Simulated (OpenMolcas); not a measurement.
**Run report: Ti²⁺, multiconfigurational calculation**

- system: Ti²⁺, among 3 point charges of −2 e at 1.75 Å, trigonal planar (D3h), whose field is part of the energies.
- method: state-averaged CASSCF, active space 2 electrons in the shell 3d, basis ANO-RCC-VDZP, DKH2 scalar Hamiltonian, spin-orbit coupling by RASSI with atomic mean-field integrals (OpenMolcas)

## Input
```
&GATEWAY
Coord
1

Ti 0.0 0.0 0.0
Basis=ANO-RCC-VDZP
Group=NoSym
NoMove
AngMom=0.0 0.0 0.0
AMFI
XField
3 Angstrom 0
1.750000 0.000000 0.000000 -2.000000
-0.875000 1.515544 0.000000 -2.000000
-0.875000 -1.515544 0.000000 -2.000000
&SEWARD
&RASSCF
FileOrb=start.orb
Symmetry=1
Spin=3
nActEl=2 0 0
Inactive=9
Ras2=5
CIRoot=10 10 1
SDav=10
CIMx=300
Iter=120 100
PrWF=0.3
OrbListing=Nothing
MaxOrb=0
SupSym
1
10 10 11 12 13 14 23 24 25 26 27
>>> COPY $Project.JobIph JOB001
&RASSCF
FileOrb=start.orb
Symmetry=1
Spin=1
nActEl=2 0 0
Inactive=9
Ras2=5
CIRoot=15 15 1
SDav=15
CIMx=300
Iter=120 100
PrWF=0.3
OrbListing=Nothing
MaxOrb=0
SupSym
1
10 10 11 12 13 14 23 24 25 26 27
>>> COPY $Project.JobIph JOB002
&RASSI
NrOfJobIphs=2 10 15
1 2 3 4 5 6 7 8 9 10
1 2 3 4 5 6 7 8 9 10 11 12 13 14 15
IphNames
JOB001
JOB002
EJob
SpinOrbit
DIPRint=1.0
SOCoupling=1000.0
Subsets=2
Property=9
'ANGMOM' 1 'ANGMOM' 2 'ANGMOM' 3 'MLTPL  1' 1 'MLTPL  1' 2 'MLTPL  1' 3
'AMFI' 1 'AMFI' 2 'AMFI' 3
SOProperty=3
'ANGMOM' 1 'ANGMOM' 2 'ANGMOM' 3
```

The file start.orb holds starting orbitals from an earlier step. A driver script formed the levels outside the program, from RASSI's spin-orbit matrix and the active-space energies, averaged over the components of each term or state.

Launched with:
```bash
OMP_NUM_THREADS=1 MOLCAS_MEM=1689 MOLCAS_PROJECT=a pymolcas a.inp > a.log  # once for each step of the input, in one work folder
```

## Output (extracts)
```
--- SEWARD ---
Basis set label: TI.ANO-RCC...5S4P2D1F.

      Electronic valence basis set:
      ------------------
      Associated Effective Charge  22.000000 au
      Associated Actual Charge     22.000000 au
      Nuclear Model: Point charge

      Shell  nPrim  nBasis  Cartesian Spherical Contaminant
         s      21       5        X
         p      15       4        X
         d      10       2                 X
         f       6       1                 X
                  Relativistic Douglas-Kroll-Hess integrals:
                    - DKH order of Hamiltonian: 2
                    - DKH order of Properties : 0
                  Atomic mean-field integrals
--- RASSCF ---
Wave function specifications:
      -----------------------------

      Number of closed shell electrons          18
      Number of electrons in active shells       2
      Max number of holes in RAS1 space          0
      Max nr of electrons in RAS3 space          0
      Number of inactive orbitals                9
      Number of active orbitals                  5
      Number of secondary orbitals              20
      Spin quantum number                      1.0
      State symmetry                             1
Orbital specifications:
      -----------------------

      Symmetry species                           1
                                                 a
      Frozen orbitals                            0
      Inactive orbitals                          9
      Active orbitals                            5
      RAS1 orbitals                              0
      RAS2 orbitals                              5
      RAS3 orbitals                              0
      Secondary orbitals                        20
      Deleted orbitals                           0
      Number of basis functions                 34
      Number of CSFs                            10
      Number of root(s) required                10
      Iter CI   SX   CI       RASSCF       Energy    max ROT     max BLB   max BLB  Level Ln srch  Step   QN
          iter iter root      energy       change     param      element    value   shift minimum  type update
 Nr of preliminary CI iterations:   1
        1   1    6    0  -855.67975498    0.00E+00   1.29E-01*   8  30 1 -1.03E-01*  0.07   0.00    SX    NO
        2   1    6    0  -855.69668090   -1.69E-02*  3.84E-02    9  22 1  4.63E-02*  0.09   0.00    SX    NO
        3   1    6    0  -855.69763392   -9.53E-04* -1.71E-02    8  21 1 -1.80E-02*  0.07   0.00    SX    NO
        4   1    6    0  -855.69783043   -1.97E-04* -9.88E-03    9  22 1  1.06E-02*  0.08   0.00    SX    NO
        5   1    6    0  -855.69789328   -6.29E-05* -3.56E-03    8  21 1 -5.62E-03*  0.07   0.64    QN   YES
        6   1    4    0  -855.69792331   -3.00E-05*  5.54E-05    8  21 1 -1.18E-04*  0.08   1.01    QN   YES
        7   1    4    0  -855.69792333   -1.45E-08* -1.02E-05    9  19 1 -3.15E-05   0.08   1.17    QN   YES
        8   1    3    0  -855.69792333   -5.85E-10   7.35E-07    9  22 1  2.99E-06   0.08   1.06    QN   YES
      Convergence after  8 iterations
        9   1    3    0  -855.69792333   -4.43E-12   7.35E-07    8  21 1  1.04E-07   0.08   1.06    QN   YES
      Natural orbitals and occupation numbers for root  1
      sym 1:   0.008153   0.008153  -0.000000   0.991847   0.991847
      Natural orbitals and occupation numbers for root  2
      sym 1:   0.000000   0.960331   0.960331   0.039669   0.039669
      Natural orbitals and occupation numbers for root  3
      sym 1:   0.039669   0.000000   0.960331   0.960331   0.039669
::    RASSCF root number  1 Total energy:   -855.78864892
::    RASSCF root number  2 Total energy:   -855.76715191
::    RASSCF root number  3 Total energy:   -855.76715191
::    RASSCF root number  4 Total energy:   -855.69887979
::    RASSCF root number  5 Total energy:   -855.69887979
::    RASSCF root number  6 Total energy:   -855.69063555
::    RASSCF root number  7 Total energy:   -855.69063552
::    RASSCF root number  8 Total energy:   -855.66869546
::    RASSCF root number  9 Total energy:   -855.66869545
::    RASSCF root number 10 Total energy:   -855.53985896
--- RASSCF ---
Wave function specifications:
      -----------------------------

      Number of closed shell electrons          18
      Number of electrons in active shells       2
      Max number of holes in RAS1 space          0
      Max nr of electrons in RAS3 space          0
      Number of inactive orbitals                9
      Number of active orbitals                  5
      Number of secondary orbitals              20
      Spin quantum number                      0.0
      State symmetry                             1
Orbital specifications:
      -----------------------

      Symmetry species                           1
                                                 a
      Frozen orbitals                            0
      Inactive orbitals                          9
      Active orbitals                            5
      RAS1 orbitals                              0
      RAS2 orbitals                              5
      RAS3 orbitals                              0
      Secondary orbitals                        20
      Deleted orbitals                           0
      Number of basis functions                 34
      Number of CSFs                            15
      Number of root(s) required                15
      Iter CI   SX   CI       RASSCF       Energy    max ROT     max BLB   max BLB  Level Ln srch  Step   QN
          iter iter root      energy       change     param      element    value   shift minimum  type update
 Nr of preliminary CI iterations:   1
        1   1    4    0  -855.64305167    0.00E+00  -3.34E-02   12  25 1 -7.03E-03*  0.06   0.00    SX    NO
        2   1    6    0  -855.64376064   -7.09E-04* -1.36E-02    8  20 1 -1.54E-02*  0.04   0.00    SX    NO
        3   1    6    0  -855.64386953   -1.09E-04* -1.01E-02    8  20 1  7.42E-03*  0.05   0.00    SX    NO
        4   1    6    0  -855.64391066   -4.11E-05*  6.34E-03    7  22 1 -5.39E-03*  0.05   0.00    SX    NO
        5   1    5    0  -855.64392814   -1.75E-05*  2.54E-03    9  21 1  3.49E-03*  0.05   0.60    QN   YES
        6   1    4    0  -855.64394190   -1.38E-05*  3.77E-05    8  20 1  2.98E-05   0.05   1.01    QN   YES
        7   1    3    0  -855.64394190   -2.26E-09   2.26E-06    7  19 1  4.49E-06   0.05   1.04    QN   YES
      Convergence after  7 iterations
        8   1    3    0  -855.64394190   -1.88E-11   2.26E-06    7  19 1  9.81E-07   0.05   1.04    QN   YES
      Natural orbitals and occupation numbers for root  1
      sym 1:   0.988086   0.011914   0.011914   0.988086  -0.000000
      Natural orbitals and occupation numbers for root  2
      sym 1:   0.988086   0.000000   0.011914   0.988086   0.011914
      Natural orbitals and occupation numbers for root  3
      sym 1:   0.994042  -0.000000   0.994042   0.005958   0.005958
::    RASSCF root number  1 Total energy:   -855.74244784
::    RASSCF root number  2 Total energy:   -855.74244784
::    RASSCF root number  3 Total energy:   -855.72781118
::    RASSCF root number  4 Total energy:   -855.72781118
::    RASSCF root number  5 Total energy:   -855.72212037
::    RASSCF root number  6 Total energy:   -855.69571642
::    RASSCF root number  7 Total energy:   -855.64829668
::    RASSCF root number  8 Total energy:   -855.64829668
::    RASSCF root number  9 Total energy:   -855.63043623
::    RASSCF root number 10 Total energy:   -855.63043619
::    RASSCF root number 11 Total energy:   -855.62752689
::    RASSCF root number 12 Total energy:   -855.62752689
::    RASSCF root number 13 Total energy:   -855.51242878
::    RASSCF root number 14 Total energy:   -855.51242878
::    RASSCF root number 15 Total energy:   -855.46339653
--- RASSI ---
SPIN-FREE ENERGIES:
  (Shifted by EMIN (a.u.) =       -855.7886489235)

 SF State       Relative EMIN(au)   Rel lowest level(eV)    D:o, cm**(-1)      L_eff

     1             0.0000000000        0.0000000000              0.0000         2.8
     2             0.0214970101        0.5849634448           4718.0484         2.5
     3             0.0214970146        0.5849635686           4718.0494         2.5
    11             0.0462010838        1.2571955369          10139.9658         3.1
    12             0.0462010838        1.2571955369          10139.9658         3.1
    13             0.0608377434        1.6554793343          13352.3413         3.6
    14             0.0608377455        1.6554793913          13352.3418         3.6
    15             0.0665285505        1.8103340843          14601.3291         3.9
     4             0.0897691349        2.4427426018          19702.0478         3.0
     5             0.0897691349        2.4427426018          19702.0478         3.0
    16             0.0929325033        2.5288222409          20396.3269         1.6
     6             0.0980133715        2.6670797082          21511.4486         3.0
     7             0.0980134067        2.6670806670          21511.4563         3.0
     8             0.1199534671        3.2641001251          26326.7430         1.8
     9             0.1199534715        3.2641002451          26326.7439         1.8
    17             0.1403522419        3.8191790651          30803.7566         2.5
    18             0.1403522437        3.8191791131          30803.7569         2.5
    19             0.1582126924        4.3051866825          34723.6723         3.2
    20             0.1582127288        4.3051876716          34723.6803         3.2
    21             0.1611220332        4.3843538788          35362.1988         4.0
    22             0.1611220332        4.3843538788          35362.1988         4.0
    10             0.2487899625        6.7699197628          54603.0853         1.4
    23             0.2762201430        7.5163330003          60623.3141         4.0
    24             0.2762201430        7.5163330003          60623.3141         4.0
    25             0.3252523941        8.8505685229          71384.6493         1.1
     Dipole printing threshold changed to   1.00000000E+00

++ Dipole transition strengths (spin-free states):
   -----------------------------------------------
     for osc. strength at least  1.00000000E+00

  ( Max oscillator strength is only    2.7486679292085383E-048 )
--
Eigenvalues of complex Hamiltonian:
   -----------------------------------
  (Shifted by EMIN (a.u.) =       -855.7886489235)

 SO State       Relative EMIN(au)   Rel lowest level(eV)    D:o, cm**(-1)     J-value

     1            -0.0000289359        0.0000000000              0.0000         3.0
     2            -0.0000166744        0.0003336510              2.6911         2.9
     3            -0.0000166744        0.0003336511              2.6911         2.9
     4             0.0212544158        0.5791495041           4671.1558         2.5
     5             0.0212676502        0.5795096285           4674.0604         2.6
     6             0.0215047469        0.5859613583           4726.0971         2.7
     7             0.0215047514        0.5859614820           4726.0981         2.7
     8             0.0217226970        0.5918920829           4773.9316         2.5
     9             0.0217226970        0.5918920831           4773.9316         2.5
    10             0.0462065681        1.2581321558          10147.5202         2.4
    11             0.0462065681        1.2581321556          10147.5202         2.4
    12             0.0608367629        1.6562400371          13358.4768         3.5
    13             0.0608367650        1.6562400941          13358.4772         3.5
    14             0.0665304805        1.8111739876          14608.1034         3.9
    15             0.0889064005        2.4200537883          19519.0502         1.5
    16             0.0889064006        2.4200537910          19519.0502         1.5
    17             0.0897476840        2.4429462788          19703.6905         1.7
    18             0.0897476840        2.4429462788          19703.6905         1.7
    19             0.0906167347        2.4665943544          19894.4251         1.6
    20             0.0906167347        2.4665943544          19894.4251         1.6
    21             0.0929344362        2.5296622228          20403.1018         1.6
    22             0.0973948942        2.6510374698          21382.0592         2.5
    23             0.0973948942        2.6510374698          21382.0592         2.5
    24             0.0980260794        2.6682128926          21520.5883         2.7
    25             0.0980261145        2.6682138481          21520.5960         2.7
    26             0.0986492325        2.6851697539          21657.3546         2.6
    27             0.0986492325        2.6851697539          21657.3546         2.6
    28             0.1195769394        3.2546416698          26250.4554         1.8
    29             0.1195841242        3.2548371779          26252.0323         1.8
    30             0.1199276766        3.2641857135          26327.4333         2.0
    31             0.1199276810        3.2641858332          26327.4343         2.0
    32             0.1203284314        3.2750908089          26415.3888         1.8
    33             0.1203284314        3.2750908085          26415.3888         1.8
    34             0.1403849300        3.8208559386          30817.2815         2.4
    35             0.1403849318        3.8208559864          30817.2818         2.4
    36             0.1582266441        4.3063537119          34733.0851         2.6
    37             0.1582266804        4.3063547007          34733.0930         2.6
    38             0.1611267671        4.3852700786          35369.5885         2.8
    39             0.1611267671        4.3852700786          35369.5885         2.8
    40             0.2487746851        6.7702914287          54606.0830         1.8
    41             0.2487923516        6.7707721589          54609.9603         1.6
Weights of the five most important spin-orbit-free states for each spin-orbit state.

 SO State  Total energy (au)           Spin-free states, spin, and weights
 -------------------------------------------------------------------------------------------------------
    1        -0.000029       1 1.0  0.9988    2 1.0  0.0006    3 1.0  0.0006   15 0.0  0.0000   16 0.0  0.0000
    2        -0.000017       1 1.0  0.9994    2 1.0  0.0006   14 0.0  0.0001    9 1.0  0.0000   17 0.0  0.0000
    3        -0.000017       1 1.0  0.9994    3 1.0  0.0006   13 0.0  0.0001    8 1.0  0.0000   18 0.0  0.0000
    4         0.021254       2 1.0  0.5000    3 1.0  0.5000    8 1.0  0.0000    9 1.0  0.0000   12 0.0  0.0000
    5         0.021268       2 1.0  0.4993    3 1.0  0.4993    1 1.0  0.0012   16 0.0  0.0001   15 0.0  0.0000
    6         0.021505       2 1.0  0.9994    1 1.0  0.0006   14 0.0  0.0000    6 1.0  0.0000    7 1.0  0.0000
    7         0.021505       3 1.0  0.9994    1 1.0  0.0006   13 0.0  0.0000    6 1.0  0.0000    7 1.0  0.0000
    8         0.021723       3 1.0  0.4997    2 1.0  0.4997   12 0.0  0.0006    6 1.0  0.0000   20 0.0  0.0000
    9         0.021723       3 1.0  0.4997    2 1.0  0.4997   11 0.0  0.0006    7 1.0  0.0000   19 0.0  0.0000
   10         0.046207      12 0.0  0.9993    3 1.0  0.0003    2 1.0  0.0003    4 1.0  0.0001    5 1.0  0.0001
   11         0.046207      11 0.0  0.9993    3 1.0  0.0003    2 1.0  0.0003    5 1.0  0.0001    4 1.0  0.0001
   12         0.060837      13 0.0  0.9998    6 1.0  0.0001    7 1.0  0.0001    1 1.0  0.0001    3 1.0  0.0000
```

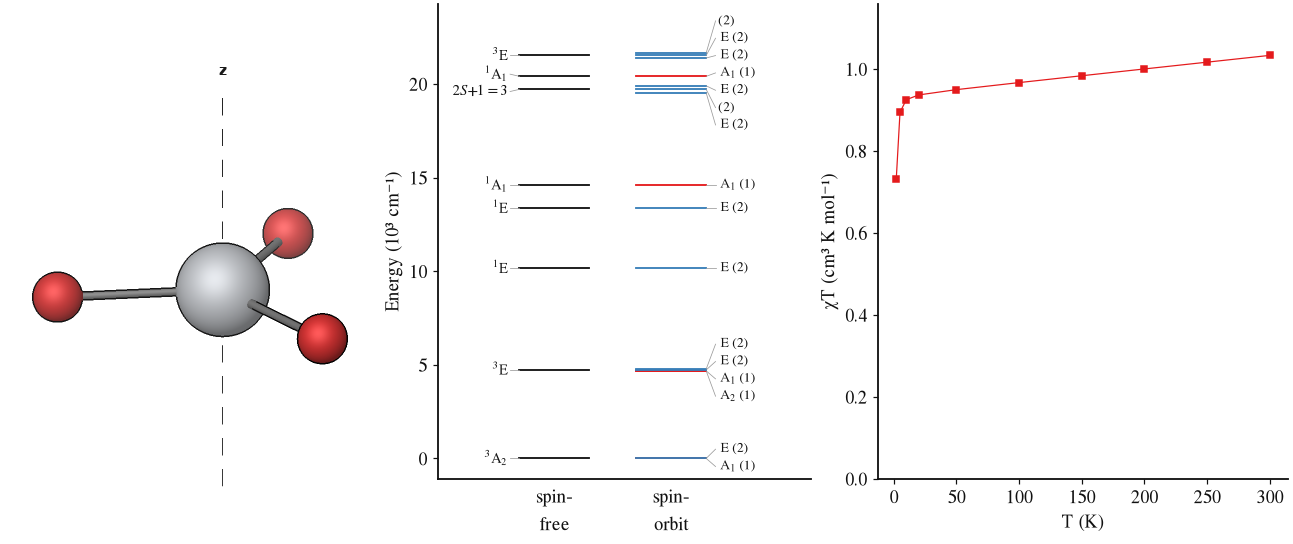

Figure 1. Ti²⁺ (3d²) among 3 point charges of −2 e at 1.75 Å, arranged as: trigonal planar (D3h), with its levels and susceptibility. Labels give the representation in O, Td, D4 or D3 as the site allows (double group for half-integer spin) where it could be assigned and, in brackets, the degeneracy; spin-free states, where drawn, share the zero of the spin-orbit levels. Powder susceptibility by Van Vleck's formula. The ground level is A₁, non-degenerate, 100 % from states of spin multiplicity 3. The next level lies at 2.7 cm⁻¹ (E). The lowest spin-free state is ³A₂; of the same spin there follow at 4,720 cm⁻¹ (³E) and 21,500 cm⁻¹ (³E) above it. χT is 0.730 cm³ K mol⁻¹ at 2 K and 1.03 at 300 K, an effective moment of 2.87 μB.

## Results in brief

- outcome: converged
- energy of the lowest spin-free term: −855.78865 hartree
- energy of the lowest spin-orbit level: −855.78868 hartree
- largest spread among components of a term: 0.0 cm⁻¹
- hardware: 1 thread of AMD EPYC (Zen 5), 16 GiB of memory available, shared host
- wall time: 2.8 s

## Notes

Without dynamic correlation the splittings between terms come out too large, often by 20 to 50 %. Limits: point charges lack covalency, field too small at true ligand charges.
